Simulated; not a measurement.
# Run report: H₂, single-point calculation

H₂, computed with RKS wB97X-V/def2-TZVPP.

The geometry comes from this level: PBE0-D4/def2-TZVP.

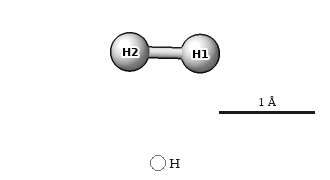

Fig. 1: The structure as given in the input (ball-and-stick view, seen at a tilt; atoms are numbered from 1 in the order of the input).

## Summary

- outcome: converged
- total energy: −31.9086 eV
- SCF solution under orbital rotations: stable
- hardware: 4 threads of Arm Neoverse V1, 23 GiB of memory available, shared host
- peak memory: 0.44 GiB

## Input
```yaml
crystal:
  periodic: [false, false, false]
  atoms:
    - {symbol: H, position_ang: [1.378972, -2.892127, -0.271283]}
    - {symbol: H, position_ang: [1.658136, -2.208587, -0.378865]}
basis:
  gaussian: {orbitals: def2-TZVPP}
hamiltonian: {xc: {name: wB97X-V}}
```

Run as:
```bash
dft run in.yaml --threads 4 --pin off --events-out ev --progress --plain --max-ram 9574MiB
```

## The program's output
```
Functional definition: wB97X-V
  name "wB97X-V"
  cite "Mardirossian & Head-Gordon, Phys. Chem. Chem. Phys. 16, 9904 (2014) doi:10.1039/C3CP54374A"
  cite "Becke, J. Chem. Phys. 107, 8554 (1997) doi:10.1063/1.475007"
  cite "Vydrov & Van Voorhis, J. Chem. Phys. 133, 244103 (2010) doi:10.1063/1.3521275"
  parameter omega = 0.3/bohr
  parameter cx = 0.167
  parameter cx1 = 0.603
  parameter cx2 = 1.194
  parameter css0 = 0.556
  parameter css1 = -0.257
  parameter cos0 = 1.219
  parameter cos1 = -1.850
  parameter b = 6.0
  parameter c = 0.01
  exchange = spin_sum(e_x_unif_sr(omega)*poly(b97_u_x, 1 - cx, cx1, cx2)) + cx*exact_x_sr(omega) + exact_x_lr(omega)
  correlation = spin_sum(e_c_pw_same_spin*poly(b97_u_same, css0, css1))
      + integral(e_c_pw_opposite_spin*poly(b97_u_opposite, cos0, cos1)) + vv10(b, c)
118 factors; their error is unknown
42 factors; integrals over basis functions are off by at most 3.0e-5 eV
mean field evaluation 1: about -31.8868 eV, gradient 2.2e0 eV
mean field evaluation 2: about -31.9003 eV, gradient 3.8e-1 eV
mean field evaluation 4: about -31.9087 eV, gradient 4.2e-1 eV
mean field evaluation 8: about -31.9086 eV, gradient 6.3e-5 eV
mean field -31.90860243 eV, -1.1726195108 hartree, gradient 8.8e-5 eV, S^2 0.000000; 0 other end points of the search recorded, 0 dependent functions left out
reference -31.90860143 eV, -1.1726194741 hartree; 1, 1 occupied and 27, 27 virtual orbitals, 118 factors
Total energy: -31.90860143 eV, -1.1726194741 hartree
```

Run time: the wB97X-V/def2-TZVPP run behind this (2 atoms in its input) took 0.15 s of wall time on 4 threads of Arm Neoverse V1. The machine was shared, and the program was a development build.
